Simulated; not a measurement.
Single-point calculation, with input and output: HgPd

System: HgPd (P4/mmm, 2 atoms in the cell).
Method: DFT PBE, spin-orbit coupling, plane waves, PAW.

The structure derives from an entry of the Crystallography Open Database. It belongs to a series of runs on one base structure; here: states of the whole zone by energy, transport at constant relaxation time.

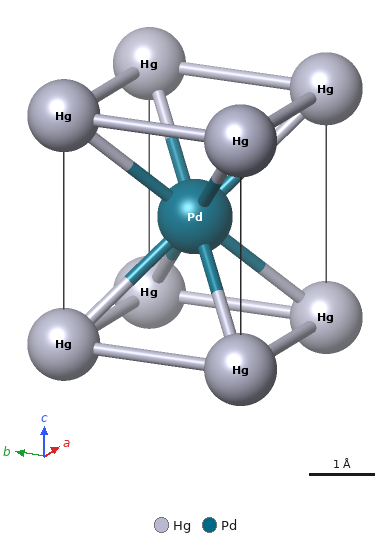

Figure 1. The structure (ball-and-stick view of the cell of the calculation, seen at an oblique angle). An atom can appear more than once, as a periodic image. Near neighbours in the periodic cell (some may lie outside the picture): Hg has 4 Hg at 3.03 Å and 8 Pd at 2.83 Å; Pd has 8 Hg at 2.83 Å and 4 Pd at 3.03 Å.

Input
```yaml
crystal:
  lattice:
    - [3.0299519212, 0.0, 0.0]
    - [0.0, 3.0299519212, 0.0]
    - [0.0, 0.0, 3.6919992248]
  atoms:
    - { symbol: Hg, position: [0.0, 0.0, 0.0] }
    - { symbol: Pd, position: [0.5, 0.5, 0.5] }
basis:
  ecutwfc: 420
  ecutrho_ratio: 4
kpoints:
  mp_grid: { grid: [8, 8, 8] }
hamiltonian:
  xc: pbe
scf:
  occupations: { method: gaussian, width: 0.05 }
output:
  forces: true
  stress: true
  eigenvalues: true
  populations: true
  states_by_energy: { minimum_broadening: 0.05 }
magnetization:
  noncollinear: true
  spin_orbit: true
```

Command:
```bash
dft run input.yaml --threads 4 --pin off --max-ram 9216MiB --backend cpu --events-out ev --progress --plain --runs-dir out
```

Log
```
Engine: dft, aarch64-unknown-linux-gnu
Pseudopotentials: kind: paw_fr
Pseudopotential: Hg, paw_fr, valence charge 20, recommended cutoff 420 eV (normal), Hg.paw#standard-fr
Pseudopotential: Pd, paw_fr, valence charge 18, recommended cutoff 420 eV (normal), Pd.paw#standard-fr
Functional definition: PBE
  parameter kappa = 0.804
  parameter beta = 0.06672455060314922
  exchange = pbe_x(kappa = kappa, mu = beta*pi^2/3)
  correlation = pbe_c(beta = beta)
non-collinear run that drives no moment, with spin-orbit: no starting moment large enough to seed its density (crystal.atoms[].spin), no starting occupations that ask for one, no magnetisation constraint and no magnetic field, so the semilocal B_xc is pinned to zero
Crystal: 2 atoms, lattice volume = 33.895 Å³
Basis set: ecut = 420 eV, 629 PW (Γ), exchange–correlation on 48×48×50 points (8 copies of the dense FFT grid, shifted against one another)
Bands: 46, of which v1, the nominal top of the filled ones, is band 38 counted from 1 (37 counted from 0)
Symmetry: 16 space group operations + 16 with time reversal
Magnetic group: BNS 123.340 (UNI 1000), of the structure as read, at distance tolerance 3.2e-5 Å
k-points: 75 of 512
Projection manifold: j_resolved (fully-relativistic pseudo-atomic orbitals)
Non-local potential: Hg, projectors of the file, l = 0: 3, l = 1: 4, l = 2: 4, l = 3: 2
Non-local potential: Pd, projectors of the file, l = 0: 2, l = 1: 4, l = 2: 4, l = 3: 2
PAW form: soft (Blöchl's): semilocal exchange-correlation on the pseudo side does not see the compensation charge
PAW one-centre angular grid: Hg, 590 points (default); XC on 64 Gauss nodes
PAW one-centre angular grid: Pd, 590 points (default); XC on 64 Gauss nodes
Initial density: superposition of atomic densities (chi_scale 0.1, normalization cell, long waves kept (reshape's long-wave potential 0.00 eV rms))
Initial wavefunctions: pseudopotential atomic-orbital guess
Functional: x = pbe(κ = 0.804, μ = 0.2195149727645171), c = pbe(β = 0.06672455060314922)
SCF iter   1: F=—  HF=-20831.172139 eV  |F-HF|=—  |Δ(HF+E_count)|=         —  Δρ=1.47e-1  dr2=9.85e0  dr2_m=0.00e0 (ungated)  ethr=3.10e-3  |M|=0.00e0 ∫|m|=0.00e0 μB  |m|>n=0.0e0 m-floor=0.0e0 τ_xc=0.0e0  β_m=0.30  ⟨swp⟩=8.0  Hψ=8102  notcnv=0  defer=16
preconditioner: auto → Kerker (q_TF=auto, 2.781 Å⁻¹)  [metal: Δε(μ)=0.044 eV  Ē_g=11.206 eV  σ=0.050 eV  W_gap=0.45  n_scr=14 (ndim 8)  ℏωp=29.9 eV  f_vac=0.000  D(μ)=1.37/eV (n_scr^D=14)]
spin=Noncollinear: Kerker preconditioning applied to the charge; magnetization (m_x, m_y, m_z) channels mix plain (no charge-response kernel on spin).
SCF iter   2: F=—  HF=-20829.674612 eV  |F-HF|=—  |Δ(HF+E_count)|=    1.50e0  Δρ=6.28e-2  dr2=1.81e0  dr2_m=0.00e0 (ungated)  ethr=3.10e-3  |M|=0.00e0 ∫|m|=0.00e0 μB  |m|>n=0.0e0 m-floor=0.0e0 τ_xc=0.0e0  β_m=0.41  ⟨swp⟩=2.2  Hψ=2980  notcnv=0  defer=214
preconditioner: auto → none  [insulator: Δε(μ)=0.084 eV  Ē_g=11.210 eV  σ=0.050 eV  W_gap=0.75  n_scr=14 (ndim 8)  ℏωp=29.9 eV  f_vac=0.000  D(μ)=0.41/eV (n_scr^D=0)  ε∞_Penn≈8.1]
SCF iter   3: F=—  HF=-20829.334924 eV  |F-HF|=—  |Δ(HF+E_count)|=   3.40e-1  Δρ=1.75e-2  dr2=5.48e-2  dr2_m=0.00e0 (ungated)  ethr=3.10e-3  |M|=0.00e0 ∫|m|=0.00e0 μB  |m|>n=0.0e0 m-floor=0.0e0 τ_xc=0.0e0  β_m=0.57  ⟨swp⟩=2.0  Hψ=2541  notcnv=0  defer=218
SCF iter   4: F=—  HF=-20829.345031 eV  |F-HF|=—  |Δ(HF+E_count)|=   1.01e-2  Δρ=6.70e-3  dr2=2.16e-2  dr2_m=0.00e0 (ungated)  ethr=1.44e-4  |M|=0.00e0 ∫|m|=0.00e0 μB  |m|>n=0.0e0 m-floor=0.0e0 τ_xc=0.0e0  β_m=0.49  ⟨swp⟩=2.1  Hψ=2933  notcnv=0  defer=218
SCF iter   5: F=—  HF=-20829.341754 eV  |F-HF|=—  |Δ(HF+E_count)|=   3.28e-3  Δρ=1.44e-3  dr2=8.52e-4  dr2_m=0.00e0 (ungated)  ethr=5.68e-5  |M|=0.00e0 ∫|m|=0.00e0 μB  |m|>n=0.0e0 m-floor=0.0e0 τ_xc=0.0e0  β_m=0.75  ⟨swp⟩=2.5  Hψ=2838  notcnv=0  defer=214
SCF iter   6: F=—  HF=-20829.341714 eV  |F-HF|=—  |Δ(HF+E_count)|=   4.02e-5  Δρ=4.37e-4  dr2=4.74e-5  dr2_m=0.00e0 (ungated)  ethr=2.24e-6  |M|=0.00e0 ∫|m|=0.00e0 μB  |m|>n=0.0e0 m-floor=0.0e0 τ_xc=0.0e0  β_m=0.68  ⟨swp⟩=2.3  Hψ=2448  notcnv=0  defer=214
SCF iter   7: F=—  HF=-20829.341699 eV  |F-HF|=—  |Δ(HF+E_count)|=   1.44e-5  Δρ=7.45e-5  dr2=8.12e-7  dr2_m=0.00e0 (ungated)  ethr=1.25e-7  |M|=0.00e0 ∫|m|=0.00e0 μB  |m|>n=0.0e0 m-floor=0.0e0 τ_xc=0.0e0  β_m=0.70  ⟨swp⟩=2.2  Hψ=2648  notcnv=0  defer=214
SCF iter   8: F=-20829.341699 eV  HF=-20829.341699 eV  |F-HF|=5.83e-9  |Δ(HF+E_count)|=   1.43e-7  Δρ=1.42e-5  dr2=2.01e-8  dr2_m=0.00e0 (ungated)  ethr=2.63e-10  |M|=0.00e0 ∫|m|=0.00e0 μB  |m|>n=0.0e0 m-floor=0.0e0 τ_xc=0.0e0  ⟨swp⟩=10.3  Hψ=7456  notcnv=0
SCF 1 converged in 8 iterations: F = -20829.341699 eV  dr2 = 2.01e-8
  greatest PAW one-centre occupation: 1.000 electrons in one spin orbital (limit 2), on the Hg atom at site 0 (counted from 0), in its partial waves of l = 0
NSCF: frozen V_eff on 8 k-points
SCF converged after 8 iterations
Magnetization: |M| = 0.0000 μB,  M = (+0.0000, +0.0000, +0.0000) μB
Absolute magnetization: 0.0000 μB (∫|m|)
  site 0: m = (+0.0000, +0.0000, +0.0000) μB, |m| = 0.0000 μB  (R = 1.17 Å)
  site 1: m = (+0.0000, +0.0000, +0.0000) μB, |m| = 0.0000 μB  (R = 1.17 Å)
Free energy (F): -20829.341699 eV
Harris-Foulkes:  -20829.341699 eV  (|F-HF|=5.83e-9)
Internal energy: -20829.340834 eV  (E = F + TS)
E sigma→0 (E₀):  -20829.341267 eV
Entropy (-TS):   -0.000865 eV (-0.433 meV/atom)
Fermi energy:    19.763086 eV
--- Per-component energies (eV) ---
  E_band       = -447.557794
  E_kinetic    = 1120.355227
  E_local      = -3903.748037  (includes V_loc(G=0)·N_el)
  E_nonlocal   = 273.386038
  E_hartree    = 1650.683577
  E_xc         = -390.863613
  E_vxc        = -476.427978  (∫ρ·V_xc dr)
  E_paw        = -13725.836820  (= ΣΔE_a)
  E_vpaw       = -762.490694  (= ΣTr[D̂ρ^β])
  E_aug_tail   = 0.001123  (compensation charges beyond the density's cutoff)
  E_ewald      = -5853.318328
  E_smearing   = -0.000865  (= −TS)
  E_closure    = -0.000000  (closes the sum)
  Σ components = -20829.341699   (vs F -20829.341699, Δ=0.00e0)
--- Forces (eV/Å), atoms counted from 1 ---
  atom   1  Hg    -0.00000000     0.00000000     0.00000000
  atom   2  Pd    -0.00000000     0.00000000     0.00000000
  max |Σ_I F_I| component: 4.75e-29 eV/Å
--- Stress (GPa, compression-positive) ---
        7.381904       0.000000       0.000000
        0.000000       7.381904       0.000000
        0.000000       0.000000       7.694817
  P = ⅓ Tr σ = 7.4862 GPa (74.862 kbar)
--- Band table (eV; the first three rows and the last of 75) ---
  k-point 0: bands = ["-95.2005", "-95.2005", "-64.4668", "-64.4668", "-57.2737", "-57.2737", "-38.9967", "-38.9967", "-38.9939", "-38.9939", "-33.3008", "-33.3008", "-28.8565", "-28.8565", "-28.8062", "-28.8062", "10.0585", "10.0585", "10.8403", "10.8403", "11.0675", "11.0675", "12.7933", "12.7933", "12.9745", "12.9745", "13.7416", "13.7416", "16.4031", "16.4031", "17.0427", "17.0427", "18.0977", "18.0977", "18.1954", "18.1954", "18.5378", "18.5378", "22.2895", "22.2895", "27.3036", "27.3036", "28.3324", "28.3324", "28.3638", "28.3638"]
  k-point 1: bands = ["-95.2005", "-95.2005", "-64.4668", "-64.4668", "-57.2737", "-57.2737", "-38.9970", "-38.9970", "-38.9938", "-38.9938", "-33.3011", "-33.3011", "-28.8575", "-28.8575", "-28.8063", "-28.8063", "10.2185", "10.2185", "10.8644", "10.8644", "11.1666", "11.1666", "12.8344", "12.8344", "12.9992", "12.9992", "13.7612", "13.7612", "16.3333", "16.3333", "16.9658", "16.9658", "17.9451", "17.9451", "18.1086", "18.1086", "18.4525", "18.4525", "21.2058", "21.2058", "27.5862", "27.5862", "28.7997", "28.7997", "29.9050", "29.9050"]
  k-point 2: bands = ["-95.2004", "-95.2004", "-64.4667", "-64.4667", "-57.2738", "-57.2738", "-38.9977", "-38.9977", "-38.9936", "-38.9936", "-33.3018", "-33.3018", "-28.8601", "-28.8601", "-28.8064", "-28.8064", "10.5823", "10.5823", "10.9238", "10.9238", "11.5201", "11.5201", "12.9676", "12.9676", "13.0631", "13.0631", "13.8109", "13.8109", "16.1610", "16.1610", "16.6371", "16.6371", "17.5897", "17.5897", "17.8461", "17.8461", "18.3193", "18.3193", "19.3847", "19.3847", "28.6936", "28.6936", "29.9957", "29.9957", "32.9032", "32.9032"]
  k-point 74: bands = ["-95.1982", "-95.1982", "-64.4571", "-64.4571", "-57.2837", "-57.2837", "-39.0488", "-39.0488", "-39.0105", "-39.0105", "-33.3354", "-33.3354", "-28.8842", "-28.8842", "-28.8788", "-28.8788", "11.0753", "11.0753", "11.2924", "11.2924", "12.4504", "12.4504", "13.7423", "13.7423", "14.2827", "14.2827", "15.3290", "15.3290", "15.5834", "15.5834", "15.7100", "15.7100", "18.0639", "18.0639", "18.8955", "18.8955", "21.4111", "21.4111", "24.5327", "24.5327", "25.6765", "25.6765", "26.1833", "26.1833", "26.3170", "26.3170"]
--- Löwdin populations: 2 sites ---
  site symbol       q [e]
     0     Hg     19.5249
     1     Pd     17.5947
  spilling = 0.023168 (of n_electrons = 38.000000)
```

File populations.tsv
```
# site	symbol	l	j	q
# orbitals = lowdin
# n_electrons = 38.000000
# spilling = 0.023168
0	Hg	0_5S	0.5	1.997052
0	Hg	0_6S	0.5	1.571973
0	Hg	1_5P	0.5	1.999722
0	Hg	1_5P	1.5	3.999442
0	Hg	2_5D	1.5	3.989297
0	Hg	2_5D	2.5	5.967397
1	Pd	0_4S	0.5	1.998959
1	Pd	1_4P	0.5	1.999723
1	Pd	1_4P	1.5	3.999322
1	Pd	2_4D	1.5	3.883117
1	Pd	2_4D	2.5	5.713613
```

Summary

```json
{"quantity": "outcome", "value": "converged"}
{"quantity": "space group (tolerance 0.01 Å)", "value": "P4/mmm (123)"}
{"quantity": "electrons treated", "value": "38"}
{"quantity": "free energy", "value": "−20829.3417 eV"}
{"quantity": "Fermi energy", "value": "19.763 eV"}
{"quantity": "gap on the k-point mesh", "value": "none (metallic)"}
{"quantity": "net moment of the cell", "value": "0.00 μB"}
{"quantity": "integrated absolute moment", "value": "0.00 μB"}
{"quantity": "pressure", "value": "7.49 GPa"}
{"quantity": "largest force (length of the vector)", "value": "under 0.001 eV/Å"}
{"quantity": "hardware", "value": "4 threads of Arm Neoverse V1, 24 GiB of memory available, shared host"}
{"quantity": "wall time", "value": "9.7 min (CPU time 38 min)"}
{"quantity": "peak memory", "value": "1.4 GiB"}
```

The cell is under a pressure of 7.5 GPa at this level, so it is not at its equilibrium volume.
